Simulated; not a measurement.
GaFe3: single-point calculation

System: GaFe3 (4 atoms in the cell).
Method: DFT PBE, scalar-relativistic, plane waves, PAW, spin-polarised.

The structure derives from an entry of the Crystallography Open Database. It belongs to a series of runs on one base structure; here: volume fm: 1.0 V/V0. Figures and captions count atoms from 1; the log counts them from 0 in places.

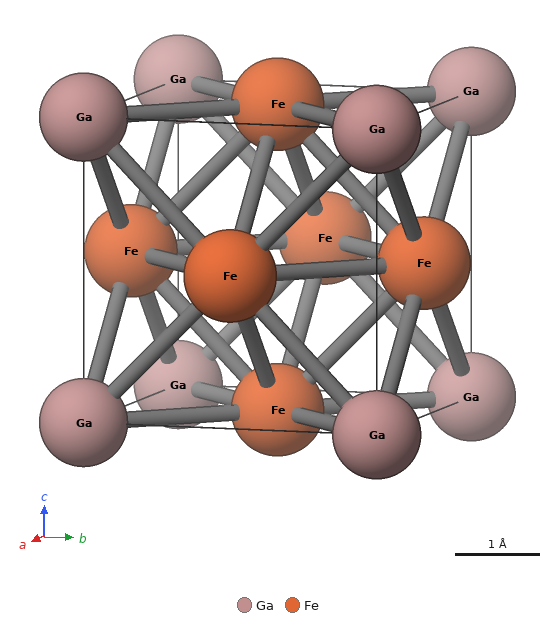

Fig. 1: The input geometry (ball-and-stick view of the cell of the calculation, seen slightly off an axis). Near neighbours in the crystal (not all of them lie inside the picture): Ga has 12 Fe at 2.62 Å; Fe has 8 Fe at 2.62 Å and 4 Ga at 2.62 Å.

Input
```yaml
crystal:
  lattice:
    - [3.701, 0.0, 0.0]
    - [0.0, 3.701, 0.0]
    - [0.0, 0.0, 3.701]
  atoms:
    - { symbol: Ga, position: [0.0, 0.0, 0.0] }
    - { symbol: Fe, position: [0.0, 0.5, 0.5], spin: 4.0 }
    - { symbol: Fe, position: [0.5, 0.0, 0.5], spin: 4.0 }
    - { symbol: Fe, position: [0.5, 0.5, 0.0], spin: 4.0 }
basis:
  ecutwfc: 420
kpoints:
  mp_grid: { grid: [12, 12, 12] }
hamiltonian:
  xc: pbe
scf:
  occupations: { method: gaussian, width: 0.1 }
  lower_state_search: "off"
output:
  forces: true
  stress: true
  eigenvalues: true
  populations: true
magnetization:
  spin_polarized: true
```

Hardware: 1 thread of Arm Neoverse V1, 24 GiB of memory available, shared host.

Run as:
```bash
dft run input.yaml --threads 1 --pin off --max-ram 2560MiB --backend cpu --events-out ev --progress --plain --runs-dir out
```

What the program printed
```
Engine: dft, aarch64-unknown-linux-gnu
Pseudopotentials: kind: paw
Pseudopotential: Ga, paw, valence charge 13, recommended cutoff 420 eV (normal), Ga.paw
Pseudopotential: Fe, paw, valence charge 16, recommended cutoff 420 eV (normal), Fe.paw
Functional definition: PBE
  parameter kappa = 0.804
  parameter beta = 0.06672455060314922
  exchange = pbe_x(kappa = kappa, mu = beta*pi^2/3)
  correlation = pbe_c(beta = beta)
Crystal: 4 atoms, lattice volume = 50.694 Å³
Basis set: ecut = 420 eV, 1021 PW (Γ), exchange–correlation on 50×50×50 points (8 copies of the dense FFT grid, shifted against one another)
Bands: 44, of which v1, the nominal top of the filled ones, is band 31 counted from 1 (30 counted from 0)
Symmetry: 48 space group operations
Space group: Pm-3m (ITA 221), of the structure as read, at distance tolerance 3.7e-5 Å
Magnetic group: BNS 221.92 (UNI 1594), of the structure as read, at distance tolerance 3.7e-5 Å
k-points: 84 of 1728
Non-local potential: Ga, projectors of the file, l = 0: 2, l = 1: 2, l = 2: 3, l = 3: 1
Non-local potential: Fe, projectors of the file, l = 0: 3, l = 1: 2, l = 2: 3, l = 3: 1
PAW form: soft (Blöchl's): semilocal exchange-correlation on the pseudo side does not see the compensation charge
PAW one-centre angular grid: Ga, 590 points (default); XC on 64 Gauss nodes
PAW one-centre angular grid: Fe, 590 points (default); XC on 64 Gauss nodes
Initial density: superposition of atomic densities (chi_scale 0.1, normalization cell)
Starting moments: Σ|m| = 12 μB on 3 of 4 sites
Initial wavefunctions: pseudopotential atomic-orbital guess
Functional: x = pbe(κ = 0.804, μ = 0.2195149727645171), c = pbe(β = 0.06672455060314922)
iter 1 solved again at ethr=1.60e-3 eV; its pass at ethr=3.10e-3 eV (dr2=9.76e-1 eV) is discarded
SCF iter   1: F=—  HF=-17224.096406 eV  |F-HF|=—  |Δ(HF+E_count)|=         —  Δρ=8.98e-2 (↑8.98e-2 ↓8.76e-2)  dr2=9.79e-1  dr2_m=3.48e0  M=7.981 μB ∫|m|=8.464 μB  β_m=0.30  ethr=1.60e-3  ⟨swp⟩=1.1  Hψ=34809  notcnv=0
Mixer restart at iter 1: flushing history
preconditioner: auto → Kerker (q_TF=auto, 2.814 Å⁻¹)  [metal: Δε(μ)=0.016 eV  Ē_g=12.037 eV  σ=0.100 eV  W_gap=0.09  n_scr=18 (ndim 8)  ℏωp=31.7 eV  f_vac=0.000  D(μ)=3.32/eV (n_scr^D=32)]
spin=Collinear: Kerker preconditioning applied to the charge; magnetization (m = ρ↑ − ρ↓) channel mixes plain (no charge-response kernel on spin).
spin-set hold released at iteration 1 (the charge has settled, or the pull on large starting moments outlasts its swing): the magnetisation degrees of freedom join the quasi-Newton model from the next iteration; the mixer history was flushed
SCF iter   2: F=—  HF=-17224.435089 eV  |F-HF|=—  |Δ(HF+E_count)|=   3.39e-1  Δρ=7.50e-2 (↑7.50e-2 ↓6.82e-2)  dr2=5.99e-1  dr2_m=2.27e0  M=7.648 μB ∫|m|=8.214 μB  β_m=0.58  ethr=1.60e-3  ⟨swp⟩=2.0  Hψ=10675  notcnv=0
SCF iter   3: F=—  HF=-17225.125207 eV  |F-HF|=—  |Δ(HF+E_count)|=   6.90e-1  Δρ=1.90e-2 (↑1.46e-2 ↓1.90e-2)  dr2=5.13e-1  dr2_m=3.17e-3  M=7.023 μB ∫|m|=7.666 μB  β_m=0.51  ethr=9.82e-4  ⟨swp⟩=2.5  Hψ=13439  notcnv=0  defer=260
SCF iter   4: F=—  HF=-17224.945916 eV  |F-HF|=—  |Δ(HF+E_count)|=   1.79e-1  Δρ=6.75e-3 (↑6.13e-3 ↓6.75e-3)  dr2=1.44e-2  dr2_m=1.72e-2  M=7.000 μB ∫|m|=7.625 μB  β_m=0.58  ethr=8.42e-4  ⟨swp⟩=2.7  Hψ=13039  notcnv=0  defer=684
SCF iter   5: F=—  HF=-17224.953625 eV  |F-HF|=—  |Δ(HF+E_count)|=   7.71e-3  Δρ=2.52e-3 (↑2.04e-3 ↓2.52e-3)  dr2=1.58e-2  dr2_m=3.38e-4  M=7.041 μB ∫|m|=7.651 μB  β_m=0.64  ethr=2.36e-5  ⟨swp⟩=2.3  Hψ=12041  notcnv=0  defer=680
SCF iter   6: F=—  HF=-17224.950410 eV  |F-HF|=—  |Δ(HF+E_count)|=   3.21e-3  Δρ=2.28e-3 (↑2.28e-3 ↓1.43e-3)  dr2=2.18e-3  dr2_m=1.35e-3  M=7.056 μB ∫|m|=7.651 μB  β_m=0.63  ethr=2.36e-5  ⟨swp⟩=2.0  Hψ=8991  notcnv=0  defer=680
SCF iter   7: F=—  HF=-17224.949994 eV  |F-HF|=—  |Δ(HF+E_count)|=   4.16e-4  Δρ=5.84e-4 (↑2.15e-4 ↓5.84e-4)  dr2=1.03e-4  dr2_m=5.85e-5  M=7.048 μB ∫|m|=7.639 μB  β_m=0.81  ethr=3.57e-6  ⟨swp⟩=2.0  Hψ=9711  notcnv=0  defer=680
SCF iter   8: F=—  HF=-17224.949998 eV  |F-HF|=—  |Δ(HF+E_count)|=   3.99e-6  Δρ=2.44e-4 (↑2.44e-4 ↓1.88e-4)  dr2=1.05e-5  dr2_m=2.03e-5  M=7.050 μB ∫|m|=7.644 μB  β_m=0.79  ethr=1.69e-7  ⟨swp⟩=2.1  Hψ=9592  notcnv=0  defer=680
SCF iter   9: F=—  HF=-17224.950011 eV  |F-HF|=—  |Δ(HF+E_count)|=   1.29e-5  Δρ=5.77e-5 (↑3.26e-5 ↓5.77e-5)  dr2=2.82e-6  dr2_m=3.90e-7  M=7.049 μB ∫|m|=7.643 μB  β_m=0.89  ethr=1.72e-8  ⟨swp⟩=2.5  Hψ=10344  notcnv=0  defer=680
SCF iter  10: F=-17224.950011 eV  HF=-17224.950011 eV  |F-HF|=6.18e-11  |Δ(HF+E_count)|=   1.13e-7  Δρ=1.38e-5 (↑1.38e-5 ↓1.25e-5)  dr2=6.15e-8  dr2_m=6.94e-8  M=7.049 μB ∫|m|=7.643 μB  ethr=1.64e-10  ⟨swp⟩=8.3  Hψ=36577  notcnv=0
SCF 1 converged in 10 iterations: F = -17224.950011 eV  dr2 = 6.15e-8
  greatest PAW one-centre occupation: 1.002 electrons in one spin orbital (limit 2), on the Fe atom at site 1 (counted from 0), in its partial waves of l = 1
```

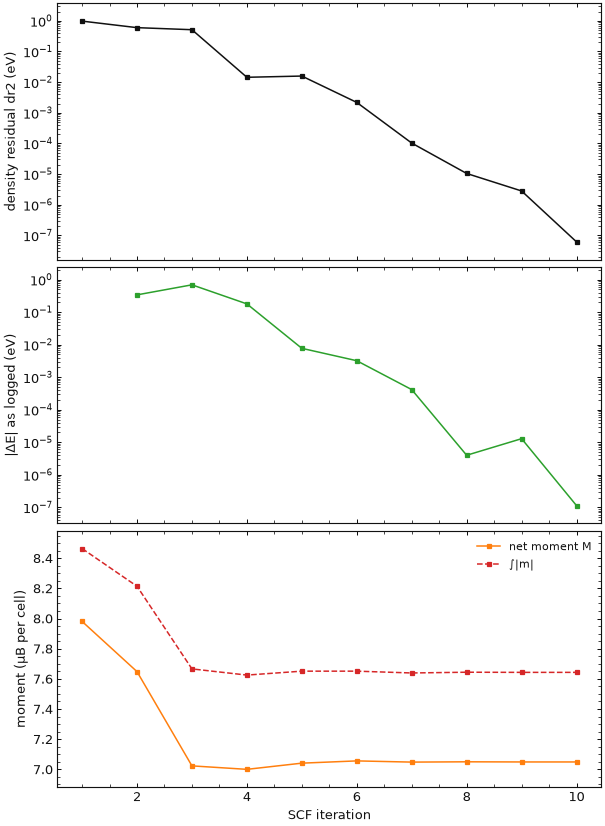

Fig. 2: Convergence of the self-consistent field: density residual dr2, size of the energy change and magnetic moment against the SCF iteration. The residual falls almost steadily, with no more than small rises. The net moment goes from 8.0 to 7.0 μB per cell.

```
SCF converged after 10 iterations
Magnetization: 7.0489 μB (34.0245 up, 26.9755 down)
Absolute magnetization: 7.6379 μB (∫|ρ↑−ρ↓|, with the PAW one-centre terms)
Spin contamination: 0.1645 ħ² per cell (⟨S²⟩ above its minimum at these occupations)
Per-site moments (μB) at R_I (Å): [(-0.11534932944597397, 1.0795134063332077), (2.430344470869924, 1.0795134063332077), (2.4303444708699233, 1.0795134063332077), (2.430344470869927, 1.0795134063332077)]
Free energy (F): -17224.950011 eV
Harris-Foulkes:  -17224.950011 eV  (|F-HF|=6.18e-11)
Internal energy: -17224.942164 eV  (E = F + TS)
E sigma→0 (E₀):  -17224.946087 eV
Entropy (-TS):   -0.007847 eV (-1.962 meV/atom)
Fermi energy:    16.232556 eV
--- Per-component energies (eV) ---
  E_band       = -698.596709
  E_kinetic    = 1163.201532
  E_local      = -8145.628123  (includes V_loc(G=0)·N_el)
  E_nonlocal   = 1084.743877
  E_hartree    = 3510.693675
  E_xc         = -421.529048
  E_vxc        = -511.761149  (∫ρ·V_xc dr)
  E_paw        = -6089.673423  (= ΣΔE_a)
  E_vpaw       = -1310.545311  (= ΣTr[D̂ρ^β])
  E_aug_tail   = 0.002273  (compensation charges beyond the density's cutoff)
  E_ewald      = -8326.752927
  E_smearing   = -0.007847  (= −TS)
  E_closure    = -0.000000  (closes the sum)
  Σ components = -17224.950011   (vs F -17224.950011, Δ=0.00e0)
--- Forces (eV/Å), atoms counted from 1 ---
  atom   1  Ga     0.00000000    -0.00000000     0.00000000
  atom   2  Fe     0.00000000     0.00000000     0.00000000
  atom   3  Fe     0.00000000    -0.00000000    -0.00000000
  atom   4  Fe     0.00000000     0.00000000     0.00000000
  max |Σ_I F_I| component: 2.31e-28 eV/Å
--- Stress (GPa, compression-positive) ---
       -5.877561       0.000000       0.000000
        0.000000      -5.877561       0.000000
        0.000000       0.000000      -5.877561
  P = ⅓ Tr σ = -5.8776 GPa (-58.776 kbar)
--- Band table (eV; the first three rows and the last of 168) ---
  k-point 0 ↑: bands = ["-71.9980", "-71.9526", "-71.9526", "-38.1199", "-38.1199", "-38.1199", "-38.0459", "-38.0459", "-38.0459", "-37.8832", "-37.8832", "-37.8832", "1.7529", "1.7529", "1.7897", "1.7897", "1.7897", "6.0670", "11.1848", "12.4550", "12.4550", "12.6785", "12.6785", "12.6785", "14.3732", "14.3732", "14.3732", "14.9787", "14.9787", "15.5693", "16.0430", "16.0430", "16.0430", "16.6277", "16.6277", "16.6277", "21.1843", "23.2824", "23.2824", "26.9406", "26.9406", "26.9406", "29.0821", "29.0821"]
  k-point 1 ↑: bands = ["-71.9973", "-71.9533", "-71.9526", "-38.1182", "-38.1182", "-38.1176", "-38.0464", "-38.0464", "-38.0460", "-37.8858", "-37.8843", "-37.8843", "1.7542", "1.7575", "1.7901", "1.7902", "1.7902", "6.1451", "11.2183", "12.4009", "12.5026", "12.6852", "12.6852", "12.6954", "14.3143", "14.3143", "14.3521", "14.9330", "14.9778", "15.5366", "15.7983", "15.7983", "16.0431", "16.2516", "16.9956", "16.9956", "21.4103", "23.2846", "23.6318", "26.6747", "26.7807", "26.7807", "28.7866", "28.8285"]
  k-point 2 ↑: bands = ["-71.9953", "-71.9553", "-71.9526", "-38.1136", "-38.1136", "-38.1111", "-38.0479", "-38.0479", "-38.0464", "-37.8933", "-37.8875", "-37.8875", "1.7578", "1.7700", "1.7911", "1.7916", "1.7916", "6.3770", "11.2989", "12.2188", "12.6408", "12.7009", "12.7009", "12.7441", "14.1767", "14.1767", "14.2921", "14.7877", "14.9731", "15.4415", "15.4698", "15.4698", "15.5082", "16.0433", "17.6649", "17.6649", "21.7033", "23.2916", "24.6781", "26.1097", "26.1239", "26.1239", "28.0956", "28.7516"]
  k-point 83 ↓: bands = ["-69.1641", "-69.1641", "-69.1641", "-35.4154", "-35.4154", "-35.4154", "-35.3711", "-35.2334", "-35.2334", "-35.2334", "-35.1011", "-35.1011", "1.7365", "1.7365", "1.7365", "1.8306", "1.8306", "9.8005", "13.5055", "13.5055", "13.5055", "13.9790", "13.9790", "13.9790", "15.8316", "15.8316", "15.8316", "16.1004", "17.1853", "17.1853", "17.1853", "17.3698", "17.3698", "18.0791", "18.0791", "18.0791", "19.5399", "22.0044", "22.0044", "22.0044", "33.6720", "33.6720", "33.6720", "35.2472"]
--- Löwdin populations: 4 sites ---
  site symbol       q [e]    m [muB]
     0     Ga     13.9503    -0.3095
     1     Fe     15.5196     2.4760
     2     Fe     15.5196     2.4760
     3     Fe     15.5196     2.4760
  spilling = 0.008049 (of n_electrons = 61.000000)
```

File populations.tsv
```
# site	symbol	l	j	q_up	q_dn
# orbitals = lowdin
# n_electrons = 61.000000
# spilling = 0.008049
0	Ga	0_4S	-	0.679396	0.662971
0	Ga	1_4P	-	1.145358	1.477267
0	Ga	2_3D	-	4.995643	4.989678
1	Fe	0_3S	-	0.988244	0.989194
1	Fe	0_4S	-	0.336136	0.338346
1	Fe	1_3P	-	2.997063	2.997334
1	Fe	2_3D	-	4.676323	2.196935
2	Fe	0_3S	-	0.988244	0.989194
2	Fe	0_4S	-	0.336136	0.338346
2	Fe	1_3P	-	2.997063	2.997334
2	Fe	2_3D	-	4.676323	2.196935
3	Fe	0_3S	-	0.988244	0.989194
3	Fe	0_4S	-	0.336136	0.338346
3	Fe	1_3P	-	2.997063	2.997334
3	Fe	2_3D	-	4.676323	2.196935
```

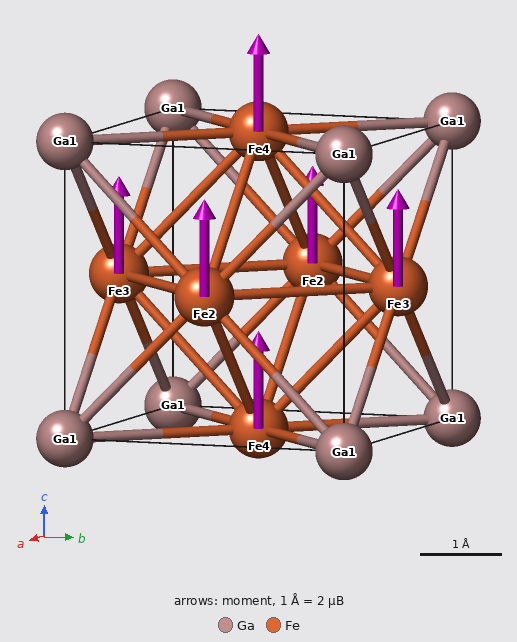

Fig. 3: Magnetic moments of the sites as pink arrows (ball-and-stick view of the cell of the calculation, seen slightly off an axis; atoms are numbered from 1 in the order of the input); small moments hardly show. The run is collinear, so the axis drawn is arbitrary. Site moments: all 3 Fe atoms (2.43 μB); Ga1 (−0.12 μB). They are counted near the atoms and needn't add up to the moment of the cell.

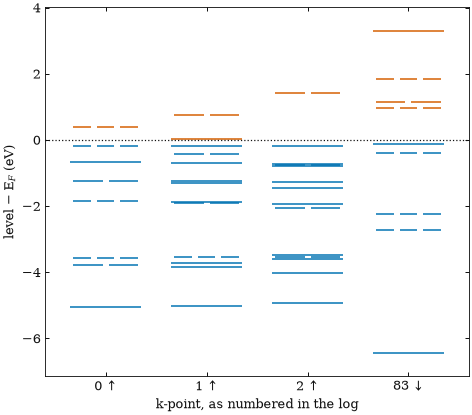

Fig. 4: Kohn–Sham levels near the Fermi level (dotted) at the few k-points that the log prints; levels within 0.02 eV of each other stand side by side. The system is metallic on the full mesh.

Key numbers

| quantity | value |
| --- | --- |
| outcome | converged |
| space group (tolerance 0.01 Å) | Pm-3m (221) |
| electrons treated | 61 |
| free energy | −17224.9500 eV |
| Fermi energy | 16.233 eV |
| gap on the k-point mesh | none (metallic) |
| net moment of the cell | 7.05 μB |
| integrated absolute moment | 7.64 μB |
| pressure | −5.88 GPa |
| largest force (length of the vector) | under 0.001 eV/Å |
| wall time | 32 s |
| peak memory | 0.5 GiB |

Remarks

The cell is under a tension of 5.9 GPa at this level, so it is not at its equilibrium volume.
